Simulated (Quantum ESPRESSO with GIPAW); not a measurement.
# SbNS₂Cl₆: what parts the ³⁵Cl shieldings of Cl(1) and Cl(2)

SbNS₂Cl₆, orthorhombic, space group Immm (No. 71). The magnetic shielding tensors come from a GIPAW calculation (PBE, Quantum ESPRESSO), with the atoms as given. The method adds up four parts: the currents of the core electrons, of the valence electrons as smooth waves, and two corrections for what these waves miss close to the nucleus, one diamagnetic and one paramagnetic.

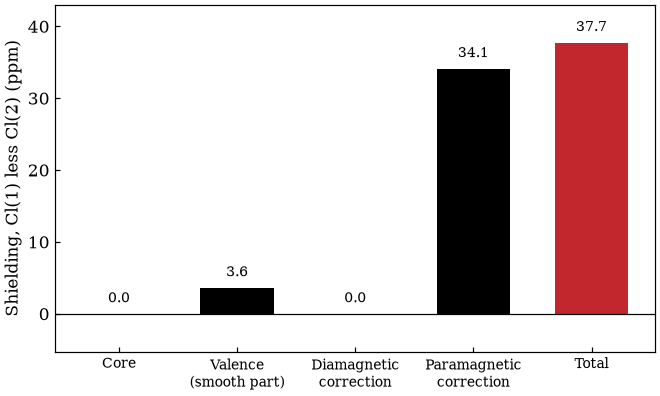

| site | neighbours | core | valence | diamagnetic corr. | paramagnetic corr. | shielding (ppm) |
| --- | --- | --- | --- | --- | --- | --- |
| Cl(2) | one Sb at 2.35 Å | 1050.8 | 4.4 | −8.4 | −911.6 | 135.3 |
| Cl(1) | one Sb at 2.36 Å | 1050.8 | 8.0 | −8.4 | −877.5 | 173.0 |

Cl(1) is shielded by 37.7 ppm more than Cl(2). Most of this, 34.1 ppm, comes from the paramagnetic correction. The core part is that of the free atom and so the same on both. Paramagnetic currents need empty states that the field can mix in, so they answer to bonding far more than diamagnetic ones do. No spin–orbit coupling is included, which matters for Sb and for light atoms bound to it.

Wall times in the study that this comes from, which may hold more runs than are used here (PBE, SbS2NCl6, 10 atoms, k-mesh 3×3×3, cutoff 55 Ry), all on 4 MPI ranks of Arm Neoverse V2, shared host:

| program | run | wall time |
| --- | --- | --- |
| Quantum ESPRESSO's pw.x | SCF | 50 s |
| Quantum ESPRESSO's gipaw.x | NMR shieldings | 8.4 min |

Each time is that of one step. Some steps read the files of earlier runs, which need not all be listed here.

[This study's Quantum ESPRESSO runs used a patched development version (8.0dev).]
